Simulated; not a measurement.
# interstitial Na in SiO2: molecular dynamics

The plan is to see whether the interstitial stays in its void or moves on. The start is relaxed first. Runs: 240 steps of 1.5 fs at constant energy, with velocities drawn for 1200 K; 300 steps of 1 fs under a Langevin thermostat at 840 K. The host cell (P3_221) has 36 atoms, cell charge +1; the extra atom is the last.

Program: an electronic-structure code. Level of theory: DFT PBE, plane waves, PAW, scalar-relativistic, no spin polarisation. These are calculated values, not measurements.

## (1) Starting point

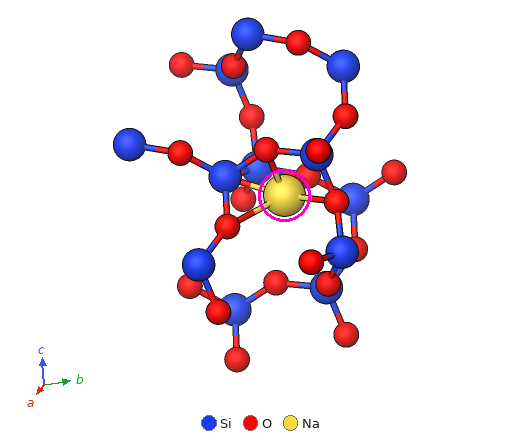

The starting structure, seen slightly off an axis (silicon blue, oxygen red, sodium yellow). Each atom of the cell is drawn once, at one copy chosen for all pictures, so bonds across the cell's faces may be missing. Ringed: Na37.

The coordinates stand in the first input below.

## (2) Relaxing the start

The input, input.yaml:

```yaml
accuracy: low
crystal:
  lattice:
    - [-2.458279, 4.257864, 5.431625]
    - [4.916558, 0.0, 5.431625]
    - [4.916558, 8.515728, 0.0]
  atoms:
    - { symbol: Si, position: [0.4010658, 0.9322676, 0.0338662] }
    - { symbol: Si, position: [0.0, 0.0, 0.2656009] }
    - { symbol: Si, position: [0.0989342, 0.5677325, 0.9505329] }
    - { symbol: O, position: [0.5673605, 0.9804591, 0.0820396] }
    - { symbol: O, position: [0.5748566, 0.3062964, 0.1403025] }
    - { symbol: O, position: [0.1795123, 0.034974, 0.1167931] }
    - { symbol: O, position: [0.3204877, 0.465026, 0.9740363] }
    - { symbol: O, position: [0.9251434, 0.1937036, 0.330879] }
    - { symbol: O, position: [0.9326395, 0.5195409, 0.1059494] }
    - { symbol: Si, position: [0.4010658, 0.9322676, 0.5338662] }
    - { symbol: Si, position: [0.0, 0.0, 0.7656009] }
    - { symbol: Si, position: [0.0989342, 0.5677325, 0.4505329] }
    - { symbol: O, position: [0.5673605, 0.9804591, 0.5820396] }
    - { symbol: O, position: [0.5748566, 0.3062964, 0.6403025] }
    - { symbol: O, position: [0.1795123, 0.034974, 0.6167931] }
    - { symbol: O, position: [0.3204877, 0.465026, 0.4740363] }
    - { symbol: O, position: [0.9251434, 0.1937036, 0.830879] }
    - { symbol: O, position: [0.9326395, 0.5195409, 0.6059494] }
    - { symbol: Si, position: [0.9010658, 0.4322675, 0.2838662] }
    - { symbol: Si, position: [0.5, 0.5, 0.5156009] }
    - { symbol: Si, position: [0.5989342, 0.0677325, 0.2005329] }
    - { symbol: O, position: [0.0673605, 0.4804591, 0.3320396] }
    - { symbol: O, position: [0.0748566, 0.8062964, 0.3903025] }
    - { symbol: O, position: [0.6795123, 0.534974, 0.3667931] }
    - { symbol: O, position: [0.8204877, 0.965026, 0.2240363] }
    - { symbol: O, position: [0.4251434, 0.6937036, 0.580879] }
    - { symbol: O, position: [0.4326395, 0.0195409, 0.3559494] }
    - { symbol: Si, position: [0.9010658, 0.4322675, 0.7838662] }
    - { symbol: Si, position: [0.5, 0.5, 0.0156009] }
    - { symbol: Si, position: [0.5989342, 0.0677324, 0.7005329] }
    - { symbol: O, position: [0.0673605, 0.4804591, 0.8320396] }
    - { symbol: O, position: [0.0748566, 0.8062964, 0.8903025] }
    - { symbol: O, position: [0.6795123, 0.534974, 0.8667931] }
    - { symbol: O, position: [0.8204877, 0.965026, 0.7240363] }
    - { symbol: O, position: [0.4251434, 0.6937036, 0.080879] }
    - { symbol: O, position: [0.4326395, 0.0195409, 0.8559494] }
    - { symbol: Na, position: [0.3525714, 0.7488963, 0.3867319] }
total_charge: 1
basis:
  ecutwfc: 420.0
kpoints:
  mp_grid: { grid: [1, 1, 1] }
hamiltonian:
  xc: pbe
  pseudopotentials: { kind: paw, paw: { folder: soft_1 } }
scf:
  occupations: { method: fermi_dirac, width: 0.02 }
  lower_state_search: "off"
relax:
  f_tol: 0.08
  max_steps: 25
  adjacent_minimum: "off"
```

The run is started by

```console
$ dft run input.yaml --threads 1 --pin off --max-ram 3072MiB --backend cpu --events-out ev --progress --plain --runs-dir out
```

What it wrote (excerpt; [...] marks lines left out):

```text
Warning: RAYON_NUM_THREADS=1 ignored (pool sized by the plan → 1); use --threads N
[...]
Pseudopotentials: kind: paw
Pseudopotential: Si, paw, valence charge 4, recommended cutoff 420 eV (normal), <dir>
Pseudopotential: O, paw, valence charge 6, recommended cutoff 420 eV (normal), <dir>
Pseudopotential: Na, paw, valence charge 9, recommended cutoff 420 eV (normal), <dir>
Functional definition: PBE
[...]
Crystal: 37 atoms, lattice volume = 454.823 Å³
Basis set: ecut = 420 eV, 8879 PW (Γ), exchange–correlation on 100×100×144 points (8 copies of the dense FFT grid, shifted against one another)
Bands: 137, of which v1, the nominal top of the filled ones, is band 100 counted from 1 (99 counted from 0)
Symmetry: 1 space group operations
[...]
relax step   5: F+E_penalty+E_count = -22781.39791485 eV  Δ(F+E_penalty+E_count) = -2.569e-1 eV  max|allowed force component| = 5.229e-1 eV/Å  Δτ_max = 0.2000 Å  (6 SCF iters, dr2 threshold 1.00e-4 eV, accepted)
[...]
relax step   7: F+E_penalty+E_count = -22781.62307380 eV  Δ(F+E_penalty+E_count) = -6.920e-2 eV  max|allowed force component| = 6.591e-2 eV/Å  Δτ_max = 0.2000 Å  (6 SCF iters, dr2 threshold 2.19e-5 eV, accepted)
[...]
relax step   8: F+E_penalty+E_count = -22781.62307773 eV  Δ(F+E_penalty+E_count) = -3.932e-6 eV  max|allowed force component| = 6.457e-2 eV/Å  Δτ_max = 0.0000 Å  (4 SCF iters, accepted)
[...]
relax step   9: F+E_penalty+E_count = -22781.64109613 eV  Δ(F+E_penalty+E_count) = -1.802e-2 eV  max|allowed force component| = 9.693e-2 eV/Å  Δτ_max = 0.1591 Å  (8 SCF iters, accepted)
```

## (3) The log goes on: start relaxed

The log, continued:

```text
preconditioner: auto → Resta (q_TF=auto, 2.379 Å⁻¹)  ε∞=3.0  [insulator: Δε(μ)=5.840 eV  Ē_g=17.210 eV  σ=0.020 eV  W_gap=1.00  n_scr=102 (ndim 8)  ℏωp=24.5 eV  f_vac=0.099  D(μ)=0.00/eV (n_scr^D=0)  ε∞_Penn≈3.0]
relax step  10: F+E_penalty+E_count = -22781.65922921 eV  Δ(F+E_penalty+E_count) = -1.813e-2 eV  max|allowed force component| = 6.844e-2 eV/Å  Δτ_max = 0.2000 Å  (7 SCF iters, dr2 threshold 9.02e-6 eV, accepted)
preconditioner: auto → Resta (q_TF=auto, 2.379 Å⁻¹)  ε∞=3.0  [insulator: Δε(μ)=5.831 eV  Ē_g=17.191 eV  σ=0.020 eV  W_gap=1.00  n_scr=102 (ndim 8)  ℏωp=24.5 eV  f_vac=0.100  D(μ)=0.00/eV (n_scr^D=0)  ε∞_Penn≈3.0]
relax step  11: F+E_penalty+E_count = -22781.65922984 eV  Δ(F+E_penalty+E_count) = -6.209e-7 eV  max|allowed force component| = 6.851e-2 eV/Å  Δτ_max = 0.0000 Å  (4 SCF iters, accepted)
preconditioner: auto → Resta (q_TF=auto, 2.379 Å⁻¹)  ε∞=3.0  [insulator: Δε(μ)=5.805 eV  Ē_g=17.190 eV  σ=0.020 eV  W_gap=1.00  n_scr=102 (ndim 8)  ℏωp=24.5 eV  f_vac=0.098  D(μ)=0.00/eV (n_scr^D=0)  ε∞_Penn≈3.0]
relax step  12: F+E_penalty+E_count = -22781.67599657 eV  Δ(F+E_penalty+E_count) = -1.677e-2 eV  max|allowed force component| = 1.813e-1 eV/Å  Δτ_max = 0.1923 Å  (8 SCF iters, accepted)
preconditioner: auto → Resta (q_TF=auto, 2.379 Å⁻¹)  ε∞=3.0  [insulator: Δε(μ)=5.775 eV  Ē_g=17.184 eV  σ=0.020 eV  W_gap=1.00  n_scr=102 (ndim 8)  ℏωp=24.5 eV  f_vac=0.098  D(μ)=0.00/eV (n_scr^D=0)  ε∞_Penn≈3.0]
relax step  13: F+E_penalty+E_count = -22781.70681181 eV  Δ(F+E_penalty+E_count) = -3.082e-2 eV  max|allowed force component| = 1.349e-1 eV/Å  Δτ_max = 0.1961 Å  (6 SCF iters, dr2 threshold 3.29e-5 eV, accepted)
preconditioner: auto → Resta (q_TF=auto, 2.379 Å⁻¹)  ε∞=3.0  [insulator: Δε(μ)=5.764 eV  Ē_g=17.189 eV  σ=0.020 eV  W_gap=1.00  n_scr=102 (ndim 8)  ℏωp=24.5 eV  f_vac=0.098  D(μ)=0.00/eV (n_scr^D=0)  ε∞_Penn≈3.0]
relax step  14: F+E_penalty+E_count = -22781.73464143 eV  Δ(F+E_penalty+E_count) = -2.783e-2 eV  max|allowed force component| = 2.878e-1 eV/Å  Δτ_max = 0.1948 Å  (6 SCF iters, dr2 threshold 1.01e-5 eV, accepted)
preconditioner: auto → Resta (q_TF=auto, 2.379 Å⁻¹)  ε∞=3.0  [insulator: Δε(μ)=5.767 eV  Ē_g=17.200 eV  σ=0.020 eV  W_gap=1.00  n_scr=102 (ndim 8)  ℏωp=24.5 eV  f_vac=0.098  D(μ)=0.00/eV (n_scr^D=0)  ε∞_Penn≈3.0]
relax step  15: F+E_penalty+E_count = -22781.77485761 eV  Δ(F+E_penalty+E_count) = -4.022e-2 eV  max|allowed force component| = 5.893e-2 eV/Å  Δτ_max = 0.2000 Å  (6 SCF iters, dr2 threshold 4.58e-5 eV, accepted)
preconditioner: auto → Resta (q_TF=auto, 2.379 Å⁻¹)  ε∞=3.0  [insulator: Δε(μ)=5.770 eV  Ē_g=17.182 eV  σ=0.020 eV  W_gap=1.00  n_scr=102 (ndim 8)  ℏωp=24.5 eV  f_vac=0.099  D(μ)=0.00/eV (n_scr^D=0)  ε∞_Penn≈3.0]
relax step  16: F+E_penalty+E_count = -22781.77486081 eV  Δ(F+E_penalty+E_count) = -3.201e-6 eV  max|allowed force component| = 5.867e-2 eV/Å  Δτ_max = 0.0000 Å  (4 SCF iters, accepted)
preconditioner: auto → Resta (q_TF=auto, 2.379 Å⁻¹)  ε∞=3.0  [insulator: Δε(μ)=5.761 eV  Ē_g=17.200 eV  σ=0.020 eV  W_gap=1.00  n_scr=102 (ndim 8)  ℏωp=24.5 eV  f_vac=0.099  D(μ)=0.00/eV (n_scr^D=0)  ε∞_Penn≈3.0]
relax step  17: F+E_penalty+E_count = -22781.77848546 eV  Δ(F+E_penalty+E_count) = -3.625e-3 eV  max|allowed force component| = 1.813e-1 eV/Å  Δτ_max = 0.1746 Å  (9 SCF iters, accepted)
preconditioner: auto → Resta (q_TF=auto, 2.379 Å⁻¹)  ε∞=3.0  [insulator: Δε(μ)=5.782 eV  Ē_g=17.223 eV  σ=0.020 eV  W_gap=1.00  n_scr=102 (ndim 8)  ℏωp=24.5 eV  f_vac=0.101  D(μ)=0.00/eV (n_scr^D=0)  ε∞_Penn≈3.0]
relax step  18: F+E_penalty+E_count = -22781.79345556 eV  Δ(F+E_penalty+E_count) = -1.497e-2 eV  max|allowed force component| = 1.672e-1 eV/Å  Δτ_max = 0.2000 Å  (6 SCF iters, dr2 threshold 3.26e-5 eV, accepted)
preconditioner: auto → Resta (q_TF=auto, 2.379 Å⁻¹)  ε∞=3.0  [insulator: Δε(μ)=5.759 eV  Ē_g=17.210 eV  σ=0.020 eV  W_gap=1.00  n_scr=102 (ndim 8)  ℏωp=24.5 eV  f_vac=0.101  D(μ)=0.00/eV (n_scr^D=0)  ε∞_Penn≈3.0]
relax step  19: F+E_penalty+E_count = -22781.80466355 eV  Δ(F+E_penalty+E_count) = -1.121e-2 eV  max|allowed force component| = 2.139e-2 eV/Å  Δτ_max = 0.0951 Å  (5 SCF iters, dr2 threshold 2.38e-5 eV, accepted)
preconditioner: auto → Resta (q_TF=auto, 2.379 Å⁻¹)  ε∞=3.0  [insulator: Δε(μ)=5.768 eV  Ē_g=17.202 eV  σ=0.020 eV  W_gap=1.00  n_scr=102 (ndim 8)  ℏωp=24.5 eV  f_vac=0.101  D(μ)=0.00/eV (n_scr^D=0)  ε∞_Penn≈3.0]
relax step  20: F+E_penalty+E_count = -22781.80466717 eV  Δ(F+E_penalty+E_count) = -3.625e-6 eV  max|allowed force component| = 2.137e-2 eV/Å  Δτ_max = 0.0000 Å  (4 SCF iters, accepted)
Free energy (F): -22781.804667 eV
Harris-Foulkes:  -22781.804667 eV  (|F-HF|=2.39e-8)
Internal energy: -22781.804667 eV  (E = F + TS)
E sigma→0 (E₀):  -22781.804667 eV
Fermi energy:    5.665825 eV
--- Per-component energies (eV) ---
  E_band       = -949.432101
  E_kinetic    = 4767.876589
  E_local      = -12849.290194  (includes V_loc(G=0)·N_el)
  E_nonlocal   = 1795.071477
  E_hartree    = 4677.500387
  E_xc         = -2442.066987
  E_vxc        = -2826.319628  (∫ρ·V_xc dr)
  E_paw        = -10364.337830  (= ΣΔE_a)
  E_vpaw       = -1191.792711  (= ΣTr[D̂ρ^β])
  E_aug_tail   = 0.019942  (compensation charges beyond the density's cutoff)
  E_ewald      = -8366.578051
  E_smearing   = -0.000000  (= −TS)
  E_closure    = -0.000000  (closes the sum)
  E_deformation_potential = 12.342948  (in the stress; not in F)
  Σ components = -22781.804667   (vs F -22781.804667, Δ=0.00e0)
--- Forces (eV/Å), atoms counted from 1 ---
  atom   1  Si     0.00864823     0.00776845    -0.00407433
  atom   2  Si    -0.00896364    -0.00784565    -0.00246273
  atom   3  Si    -0.01692903    -0.00794430    -0.00958983
  atom   4  O     -0.00708142    -0.01246423     0.00292466
  atom   5  O      0.00611506    -0.00070634     0.01246642
  atom   6  O     -0.00739620     0.00606336     0.00258037
  atom   7  O      0.00474895    -0.00243768     0.00863388
  atom   8  O      0.00831756    -0.00439158     0.00460823
  atom   9  O      0.00330027    -0.00639672    -0.00079141
  atom  10  Si    -0.00298481    -0.00628642    -0.00202682
  atom  11  Si     0.02118765     0.00295087     0.00493510
  atom  12  Si     0.00990046    -0.00519253    -0.00807437
  atom  13  O      0.00424911    -0.00105022     0.00953417
  atom  14  O     -0.00198043    -0.01665754     0.00835402
  atom  15  O     -0.00541218     0.00438096     0.00033686
  atom  16  O     -0.00605236     0.00395397    -0.00576829
  atom  17  O     -0.01281404     0.00019026    -0.00176590
  atom  18  O     -0.00722724    -0.01095614     0.00182567
  atom  19  Si    -0.01065262    -0.00007926     0.00186098
[...]
  atom  20  Si    -0.02092703    -0.02137112    -0.00835358
  atom  21  Si     0.00628300     0.00503695     0.00449086
  atom  22  O      0.00353341     0.00361359     0.00059961
  atom  23  O     -0.00088470     0.01066866    -0.00261962
  atom  24  O      0.02031155     0.00487479    -0.01300870
  atom  25  O     -0.00526998     0.00409711     0.00102140
  atom  26  O      0.01660886     0.00372014     0.00996343
  atom  27  O      0.00323581     0.00730760     0.00363861
  atom  28  Si     0.00642780    -0.00022493    -0.00559967
  atom  29  Si     0.00163375    -0.00176284    -0.00602489
  atom  30  Si     0.00144703     0.01848248    -0.00077278
  atom  31  O      0.01618900     0.00023014     0.00080056
  atom  32  O     -0.00043414    -0.00012502     0.00216613
  atom  33  O     -0.00427155     0.01059949     0.00439040
  atom  34  O     -0.00353728    -0.00225901     0.00025836
  atom  35  O     -0.00886360     0.01595737    -0.00295332
  atom  36  O     -0.00648346    -0.00864110    -0.00022637
  atom  37  Na    -0.00413668     0.00695362    -0.01147764
  max |Σ_I F_I| component: 2.01e-4 eV/Å
--- Relaxed structure (20 steps of the walk, 20 accepted, 0 SCFs on fresh bases) ---
  F+E_penalty+E_count = -22781.80466717 eV   max|allowed force component| = 2.137e-2 eV/Å
  atoms:
    - { symbol: Si, position: [0.37863698455279055, 0.9409276113412053, 0.02787005466418324] }
    - { symbol: Si, position: [-0.01158505652840031, 0.0023606025111738106, 0.2685551500242773] }
    - { symbol: Si, position: [0.07305956512129708, 0.5712627214719903, 0.9639552455877209] }
    - { symbol: O, position: [0.5492587580557245, 0.9626793102535581, 0.09254701291126316] }
    - { symbol: O, position: [0.5667488111987645, 0.3144588836435597, 0.12686930682677783] }
    - { symbol: O, position: [0.15779602044347643, 0.0434362579945505, 0.1121504006526339] }
    - { symbol: O, position: [0.29698854796048524, 0.4468330500962454, 0.9763751751417473] }
    - { symbol: O, position: [0.9254281124646317, 0.19088633213288003, 0.3408137463012053] }
    - { symbol: O, position: [0.9199664528044309, 0.53154390729102, 0.1311386882186782] }
    - { symbol: Si, position: [0.3915673631503921, 0.9573546438661452, 0.535525453435149] }
    - { symbol: Si, position: [-0.012006769453574428, -0.00031219570579826914, 0.7711936294542926] }
    - { symbol: Si, position: [0.12247942402884965, 0.5665645605479164, 0.4552359285758244] }
    - { symbol: O, position: [0.5569999110959389, 1.031137322654389, 0.5671327836825091] }
    - { symbol: O, position: [0.5772440672728517, 0.31955509263261994, 0.668791259349435] }
    - { symbol: O, position: [0.16558061243110395, 0.04808272281415464, 0.6215906095214091] }
    - { symbol: O, position: [0.3527401954922483, 0.4915075878872865, 0.4707764838142019] }
    - { symbol: O, position: [0.9002742732041876, 0.19209169925549452, 0.840555972352884] }
    - { symbol: O, position: [0.9544154489272063, 0.5104534746461753, 0.6069433760908212] }
    - { symbol: Si, position: [0.9312281501920596, 0.4212321527489593, 0.3047322558161794] }
    - { symbol: Si, position: [0.5186128252622533, 0.5141369303411598, 0.5397462132547656] }
    - { symbol: Si, position: [0.5820191195897753, 0.0732680063938303, 0.2001517673418726] }
    - { symbol: O, position: [0.11838452104070721, 0.45478275798195733, 0.3373892164523476] }
    - { symbol: O, position: [0.0785386660139038, 0.80582000339313, 0.38625995398508034] }
    - { symbol: O, position: [0.7176341743108758, 0.5340712131734924, 0.39952921586987905] }
    - { symbol: O, position: [0.8002172484315451, 0.9727213037016571, 0.23297324308225897] }
    - { symbol: O, position: [0.43259237537904893, 0.7150074032640749, 0.5957828040099367] }
    - { symbol: O, position: [0.4114919623337744, 0.03322255089357187, 0.3564145875867386] }
    - { symbol: Si, position: [0.883991289340631, 0.4301346069846322, 0.7862277228574509] }
    - { symbol: Si, position: [0.4795459811568613, 0.5009290886145827, -0.0032829700192884004] }
    - { symbol: Si, position: [0.5928940098194166, 0.08165246042450908, 0.7030659712396848] }
    - { symbol: O, position: [0.025264953171865556, 0.48240246963440797, 0.8552820103109996] }
    - { symbol: O, position: [0.06550263388422523, 0.8075212685410564, 0.8984588225141474] }
    - { symbol: O, position: [0.6523891778541753, 0.5435556365533161, 0.845167521526653] }
    - { symbol: O, position: [0.8109703683259932, 0.9565310393681197, 0.7293107718519548] }
    - { symbol: O, position: [0.4009617869828094, 0.6992669666104246, 0.06286909530685914] }
    - { symbol: O, position: [0.41409388224346677, 0.03268785265352517, 0.8509821030761899] }
    - { symbol: Na, position: [0.5706455524442069, 0.5691291033890269, 0.22765091733127268] }
```

Wall time 90 s (1 thread of Arm Neoverse V1, shared host); peak memory 0.51 GiB.

Step by step:

```
step  energy from step 1 (eV/cell)  largest force component (eV/Å)
   1                        0.0000                          5.8806
   2                       -1.2627                          3.6045
   3                       -2.2607                          1.7714
   4                       -2.7320                          0.8569
   5                       -2.9889                          0.5229
   6                       -3.1448                          0.2780
   7                       -3.2140                          0.0659
   8                       -3.2140                          0.0646
   9                       -3.2320                          0.0969
  10                       -3.2502                          0.0684
  11                       -3.2502                          0.0685
  12                       -3.2669                          0.1813
  13                       -3.2977                          0.1349
  14                       -3.3256                          0.2878
  15                       -3.3658                          0.0589
  16                       -3.3658                          0.0587
  17                       -3.3694                          0.1813
  18                       -3.3844                          0.1672
  19                       -3.3956                          0.0214
  20                       -3.3956                          0.0214
```

Step 1 is the start. Steps 8, 11, 16, 20 solve the same geometry again.

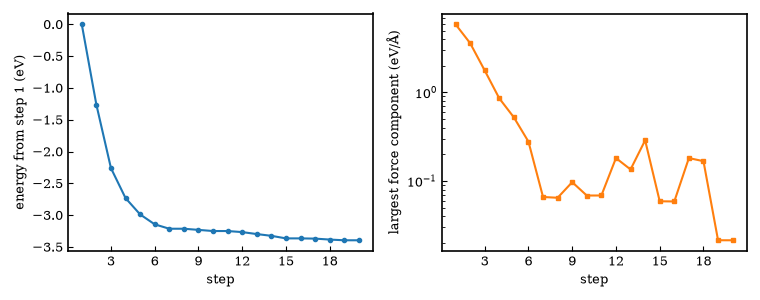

Energy and largest force along the relaxation.

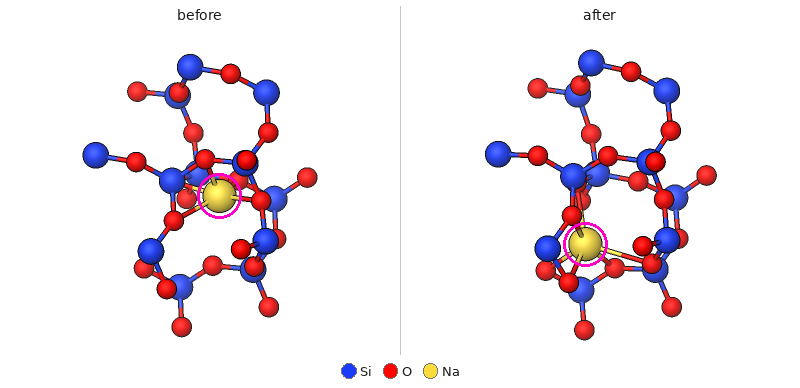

Before and after, at one scale. Each atom of the cell is drawn once, at one copy chosen for all pictures, so bonds across the cell's faces may be missing.

Largest move: Na37, 2.25 Å.

(Continued in part 2 of 3.)
